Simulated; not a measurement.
# CH2AlSi−: single points off equilibrium

Aim: energy, forces and dipole at a structure displaced at random from a GFN2-xTB minimum, from CCSD(T) and from density functionals.

Method: single points in def2-TZVPPD; program: unnamed code, Gaussian basis.

Correlated methods freeze the cores.

**1. The system as given**

SMILES `[C-]#[Si][AlH2]`, 5 atoms, charge -1, spin multiplicity 1.

Atoms are counted from 1 here; the program's logs count them from 0.

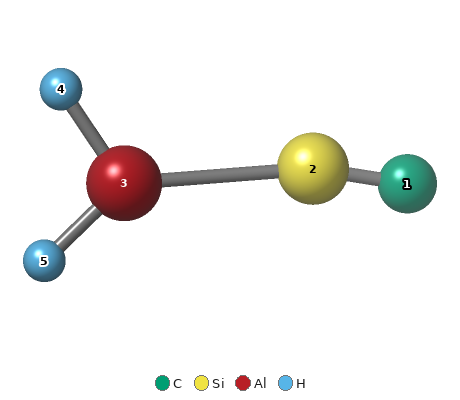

The starting geometry (carbon teal, silicon yellow, aluminium red, hydrogen blue); atoms are numbered from 1 in the order of the file.

Geometry (Å):

```csv
atom,x (Å),y (Å),z (Å)
C1,0.30580,-1.94080,2.44030
Si2,0.08560,-1.21330,1.30370
Al3,-0.01740,0.66720,-0.61170
H4,-1.06800,0.51770,-1.80530
H5,0.60990,2.06140,-0.96790
```

**2. CCSD(T)/def2-TZVPPD**

Input file run/in.yaml:

```yaml
crystal:
  periodic: [false, false, false]
  atoms:
    - {symbol: C, position_ang: [0.305800, -1.940800, 2.440300]}
    - {symbol: Si, position_ang: [0.085600, -1.213300, 1.303700]}
    - {symbol: Al, position_ang: [-0.017400, 0.667200, -0.611700]}
    - {symbol: H, position_ang: [-1.068000, 0.517700, -1.805300]}
    - {symbol: H, position_ang: [0.609900, 2.061400, -0.967900]}
basis:
  gaussian: {orbitals: "def2-TZVPPD.json"}
total_charge: -1
correlation: {method: ccsd_t}
output: {forces: true}
```

The basis file named in the input lies beside it (Basis Set Exchange, JSON).

The command line of these runs was not kept.

Log:

```text
Functional definition: HF
  name "HF"
  cite "Fock, Z. Phys. 61, 126 (1930) doi:10.1007/BF01340294"
  parent pbe
  exchange = exact_x
  correlation = 0
960 factors; integrals over basis functions are off by at most 1.3e-3 eV
mean field evaluation 1: about -15493.9183 eV, gradient 4.0e1 eV
mean field evaluation 2: about -15494.0697 eV, gradient 4.1e1 eV
mean field evaluation 4: about -15498.8695 eV, gradient 7.4e0 eV
mean field evaluation 8: about -15499.1947 eV, gradient 1.0e0 eV
mean field evaluation 16: about -15499.2245 eV, gradient 1.4e-6 eV
mean field evaluation 32: about -15492.8738 eV, gradient 1.1e1 eV
mean field evaluation 64: about -15494.6738 eV, gradient 3.4e-2 eV
mean field -15499.22448190 eV, -569.5859939581 hartree, gradient 2.7e-6 eV, S^2 0.000000; 0 other end points of the search recorded, 0 dependent functions left out; unrestricted orbitals would lower it
11 core orbitals not correlated: weight in the atoms' cores, before any rotation towards them, 1.000 or more for the frozen orbitals, at most 0.000 for the correlated occupied ones
reference -15499.22448190 eV, -569.5859939581 hartree; 7, 7 occupied and 149, 149 virtual orbitals, 960 factors
second order -10.21087927 eV of doubles, -0.00000000 eV of singles
cycle   1  -10.02955397 eV  change    1.8e-1 eV  update   1.8e-1
cycle   2  -10.52208898 eV  change   -4.9e-1 eV  update   8.6e-2
cycle   3  -10.71244744 eV  change   -1.9e-1 eV  update   4.8e-2
cycle   4  -10.74237367 eV  change   -3.0e-2 eV  update   2.4e-2
cycle   5  -10.74056302 eV  change    1.8e-3 eV  update   1.5e-2
cycle   6  -10.74664514 eV  change   -6.1e-3 eV  update   9.3e-3
cycle   7  -10.74780130 eV  change   -1.2e-3 eV  update   4.9e-3
cycle   8  -10.74775157 eV  change    5.0e-5 eV  update   2.7e-3
cycle   9  -10.74935882 eV  change   -1.6e-3 eV  update   1.6e-3
cycle  10  -10.75028372 eV  change   -9.2e-4 eV  update   9.2e-4
cycle  11  -10.74963140 eV  change    6.5e-4 eV  update   6.2e-4
cycle  12  -10.74955575 eV  change    7.6e-5 eV  update   4.5e-4
cycle  13  -10.74967206 eV  change   -1.2e-4 eV  update   3.1e-4
cycle  14  -10.74956034 eV  change    1.1e-4 eV  update   2.2e-4
cycle  15  -10.74973972 eV  change   -1.8e-4 eV  update   1.5e-4
cycle  16  -10.74975067 eV  change   -1.1e-5 eV  update   1.0e-4
cycle  17  -10.74968800 eV  change    6.3e-5 eV  update   5.5e-5
cycle  18  -10.74966669 eV  change    2.1e-5 eV  update   2.8e-5
cycle  19  -10.74966371 eV  change    3.0e-6 eV  update   1.8e-5
cycle  20  -10.74966141 eV  change    2.3e-6 eV  update   8.5e-6
cycle  21  -10.74966553 eV  change   -4.1e-6 eV  update   5.3e-6
cycle  22  -10.74967120 eV  change   -5.7e-6 eV  update   3.1e-6
cycle  23  -10.74967206 eV  change   -8.7e-7 eV  update   1.6e-6
perturbative correction -0.80639898 eV, -0.0296346158 hartree
the calculation of the forces begins
Total energy: -15510.78055294 eV, -570.0106717359 hartree
Atom 0 at     0.305800    -1.940800     2.440300 Å, force     4.169327   -13.946043    21.716582 eV/Å
Atom 1 at     0.085600    -1.213300     1.303700 Å, force    -4.109254    14.826311   -22.455331 eV/Å
Atom 2 at    -0.017400     0.667200    -0.611700 Å, force    -0.323114    -1.131934     0.584046 eV/Å
Atom 3 at    -1.068000     0.517700    -1.805300 Å, force    -0.252379    -0.257797    -0.100497 eV/Å
Atom 4 at     0.609900     2.061400    -0.967900 Å, force     0.515421     0.509463     0.255200 eV/Å
Dipole moment:    -0.054615     0.860860    -0.995561 e Å
```

It took 45 s on 4 threads, shared host; peak memory 2.3 GiB.

**3. PBE0-D4/def2-TZVPPD**

run/in.yaml: that of step 2 with these lines changed.

```diff
@@ -11,3 +11,3 @@
 total_charge: -1
-correlation: {method: ccsd_t}
-output: {forces: true}
+hamiltonian: {xc: pbe0, dispersion: d4}
+output: {forces: true, orbitals: {seedname: orbitals}}
```

Log:

```text
Functional definition: PBE0
  name "PBE0"
  cite "Adamo & Barone, J. Chem. Phys. 110, 6158 (1999) doi:10.1063/1.478522"
  cite "Perdew, Burke & Ernzerhof, Phys. Rev. Lett. 77, 3865 (1996) doi:10.1103/PhysRevLett.77.3865"
  parent pbe
  parameter a = 0.25
  parameter kappa = 0.804
  parameter beta = 0.06672455060314922
  exchange = (1 - a)*pbe_x(kappa = kappa, mu = beta*pi^2/3) + a*exact_x
  correlation = pbe_c(beta = beta)
925 factors; their error is unknown
mean field evaluation 1: about -15513.8703 eV, gradient 7.3e1 eV
mean field evaluation 2: about -15358.7268 eV, gradient 1.8e2 eV
mean field evaluation 4: about -15528.2262 eV, gradient 1.6e1 eV
mean field evaluation 8: about -15529.1777 eV, gradient 1.5e-1 eV
mean field evaluation 16: about -15529.2201 eV, gradient 2.4e-4 eV
mean field -15529.22005729 eV, -570.6883110219 hartree, gradient 6.8e-5 eV, S^2 0.000000; 0 other end points of the search recorded, 0 dependent functions left out
the calculation of the forces begins
reference -15529.22009351 eV, -570.6883123532 hartree; 18, 18 occupied and 149, 149 virtual orbitals, 925 factors
Total energy: -15529.32432629 eV, -570.6921428369 hartree
Atom 0 at     0.305800    -1.940800     2.440300 Å, force     4.027134   -13.473973    20.979357 eV/Å
Atom 1 at     0.085600    -1.213300     1.303700 Å, force    -3.956568    14.460445   -21.828551 eV/Å
Atom 2 at    -0.017400     0.667200    -0.611700 Å, force    -0.359147    -1.226947     0.713577 eV/Å
Atom 3 at    -1.068000     0.517700    -1.805300 Å, force    -0.255333    -0.267339    -0.122872 eV/Å
Atom 4 at     0.609900     2.061400    -0.967900 Å, force     0.543914     0.507815     0.258489 eV/Å
Dipole moment:    -0.067833     0.932038    -1.096788 e Å
```

Run time: 1.6 s. Hardware: 4 threads, shared host; peak memory 0.32 GiB.

**4. wB97M-V/def2-TZVPPD**

run/in.yaml: that of step 3 with these lines changed.

```diff
@@ -11,3 +11,3 @@
 total_charge: -1
-hamiltonian: {xc: pbe0, dispersion: d4}
-output: {forces: true, orbitals: {seedname: orbitals}}
+hamiltonian: {xc: {name: wB97M-V}}
+output: {forces: true}
```

The log in run was not kept; the run's report gives a total energy of -15535.473624 eV.

Run time: 5.5 s. Hardware: 4 threads, shared host; peak memory 0.42 GiB.

**5. r2SCAN-D4/def2-TZVPPD**

run/in.yaml: that of step 4 with these lines changed.

```diff
@@ -11,3 +11,3 @@
 total_charge: -1
-hamiltonian: {xc: {name: wB97M-V}}
+hamiltonian: {xc: r2scan, dispersion: d4}
 output: {forces: true}
```

The log in run was not kept; the run's report gives a total energy of -15535.080379 eV.

Wall time 2.8 s (4 threads, shared host); peak memory 0.19 GiB.

**6. PBE-D4/def2-TZVPPD**

run/in.yaml: that of step 5 with these lines changed.

```diff
@@ -11,3 +11,3 @@
 total_charge: -1
-hamiltonian: {xc: r2scan, dispersion: d4}
+hamiltonian: {xc: pbe, dispersion: d4}
 output: {forces: true}
```

Log:

```text
Functional definition: PBE
  name "PBE"
  cite "Perdew, Burke & Ernzerhof, Phys. Rev. Lett. 77, 3865 (1996) doi:10.1103/PhysRevLett.77.3865"
  parent pbe
  parameter kappa = 0.804
  parameter beta = 0.06672455060314922
  exchange = pbe_x(kappa = kappa, mu = beta*pi^2/3)
  correlation = pbe_c(beta = beta)
898 factors; their error is unknown
mean field evaluation 1: about -15505.3082 eV, gradient 8.9e1 eV
mean field evaluation 2: about -15287.8420 eV, gradient 1.8e2 eV
mean field evaluation 4: about -15519.9406 eV, gradient 4.3e1 eV
mean field evaluation 8: about -15528.2102 eV, gradient 2.4e0 eV
mean field evaluation 16: about -15528.2151 eV, gradient 2.5e-2 eV
mean field -15528.21512986 eV, -570.6513806201 hartree, gradient 2.2e-5 eV, S^2 0.000000; 1 other end points of the search recorded, 0 dependent functions left out
the calculation of the forces begins
reference -15528.21517792 eV, -570.6513823862 hartree; 18, 18 occupied and 149, 149 virtual orbitals, 898 factors
Total energy: -15528.33668034 eV, -570.6558475178 hartree
Atom 0 at     0.305800    -1.940800     2.440300 Å, force     4.032569   -13.606916    21.158937 eV/Å
Atom 1 at     0.085600    -1.213300     1.303700 Å, force    -3.961122    14.384472   -21.782864 eV/Å
Atom 2 at    -0.017400     0.667200    -0.611700 Å, force    -0.260336    -1.211289     0.678426 eV/Å
Atom 3 at    -1.068000     0.517700    -1.805300 Å, force    -0.372159    -0.246662    -0.240708 eV/Å
Atom 4 at     0.609900     2.061400    -0.967900 Å, force     0.561048     0.680395     0.186210 eV/Å
Dipole moment:    -0.055442     0.783416    -0.920265 e Å
```

Wall time 1.8 s (4 threads, shared host); peak memory 0.18 GiB.

**7. BHLYP-D4/def2-TZVPPD**

run/in.yaml: that of step 6 with these lines changed.

```diff
@@ -11,3 +11,3 @@
 total_charge: -1
-hamiltonian: {xc: pbe, dispersion: d4}
+hamiltonian: {xc: {name: BHLYP}, dispersion: d4}
 output: {forces: true}
```

Log:

```text
Functional definition: BHLYP
  name "BHLYP"
  cite "Becke, J. Chem. Phys. 98, 1372 (1993) doi:10.1063/1.464304"
  cite "Becke, Phys. Rev. A 38, 3098 (1988) doi:10.1103/PhysRevA.38.3098"
  cite "Lee, Yang & Parr, Phys. Rev. B 37, 785 (1988) doi:10.1103/PhysRevB.37.785"
  parameter a = 0.5
  exchange = (1 - a)*b88_x + a*exact_x
  correlation = lyp_c
1026 factors; their error is unknown
mean field evaluation 1: about -15524.9055 eV, gradient 6.3e1 eV
mean field evaluation 2: about -15428.4781 eV, gradient 1.4e2 eV
mean field evaluation 4: about -15535.8965 eV, gradient 6.5e0 eV
mean field evaluation 8: about -15536.0197 eV, gradient 7.0e-2 eV
mean field evaluation 16: about -15536.1185 eV, gradient 3.3e-4 eV
mean field -15536.11854167 eV, -570.9418256468 hartree, gradient 5.1e-5 eV, S^2 0.000000; 0 other end points of the search recorded, 0 dependent functions left out
the calculation of the forces begins
reference -15536.11871493 eV, -570.9418320142 hartree; 18, 18 occupied and 149, 149 virtual orbitals, 1026 factors
Total energy: -15536.29913711 eV, -570.9484624069 hartree
Atom 0 at     0.305800    -1.940800     2.440300 Å, force     4.004951   -13.247487    20.692030 eV/Å
Atom 1 at     0.085600    -1.213300     1.303700 Å, force    -3.942739    14.430712   -21.764779 eV/Å
Atom 2 at    -0.017400     0.667200    -0.611700 Å, force    -0.466748    -1.154872     0.639869 eV/Å
Atom 3 at    -1.068000     0.517700    -1.805300 Å, force    -0.098495    -0.297080     0.064286 eV/Å
Atom 4 at     0.609900     2.061400    -0.967900 Å, force     0.503030     0.268727     0.368595 eV/Å
Dipole moment:    -0.075506     1.064541    -1.252060 e Å
```

Run time: 1.9 s. Hardware: 4 threads, shared host; peak memory 0.33 GiB.

**8. CAM-B3LYP-D4/def2-TZVPPD**

run/in.yaml: that of step 7 with these lines changed.

```diff
@@ -11,3 +11,3 @@
 total_charge: -1
-hamiltonian: {xc: {name: BHLYP}, dispersion: d4}
+hamiltonian: {xc: {name: CAM-B3LYP}, dispersion: d4}
 output: {forces: true}
```

The log in run was not kept; the run's report gives a total energy of -15536.670121 eV.

It took 2.1 s on 4 threads, shared host; peak memory 0.37 GiB.

**9. Side by side**

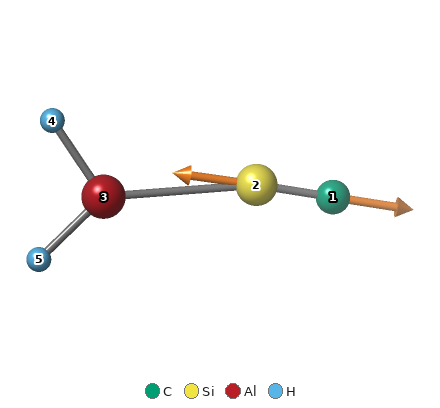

Forces at CCSD(T); the longest arrow is 27.22 eV/Å.

```csv
method,RMS force component (eV/Å),RMS error against CCSD(T) (eV/Å),angle to CCSD(T) forces (°)
CCSD(T),9.753,reference,reference
PBE0-D4,9.459,0.302,0.4
wB97M-V,9.402,0.373,0.8
r2SCAN-D4,9.535,0.221,0.2
PBE-D4,9.484,0.283,0.5
BHLYP-D4,9.380,0.398,0.8
CAM-B3LYP-D4,9.243,0.524,0.7
```

Cost and force error (times from a shared host):

```csv
method,time,RMS force error (eV/Å)
CCSD(T),45 s,0
PBE0-D4,1.6 s,0.302
wB97M-V,5.5 s,0.373
r2SCAN-D4,2.8 s,0.221
PBE-D4,1.8 s,0.283
BHLYP-D4,1.9 s,0.398
CAM-B3LYP-D4,2.1 s,0.524
```

**10. Outcome**

| quantity | value |
| --- | --- |
| RMS force component | 9.243 to 9.753 eV/Å over the methods |
| RMS force error | PBE0-D4 0.302, wB97M-V 0.373, r2SCAN-D4 0.221, PBE-D4 0.283, BHLYP-D4 0.398, CAM-B3LYP-D4 0.524 eV/Å |
| HOMO and LUMO, PBE0-D4 | -0.57 and 1.52 eV |
| T1 diagnostic | 0.043 |

In words: For forces r2SCAN-D4 does best and CAM-B3LYP-D4 worst. Frozen-core CCSD(T) forces in triple zeta carry basis errors of their own, and this is one geometry, so small gaps rank nothing. The T1 diagnostic is large here, over the usual mark for main-group molecules (transition-metal compounds often pass it harmlessly), so CCSD(T) itself may be off. The restricted Hartree–Fock reference is unstable towards an unrestricted one at one or more of these structures.
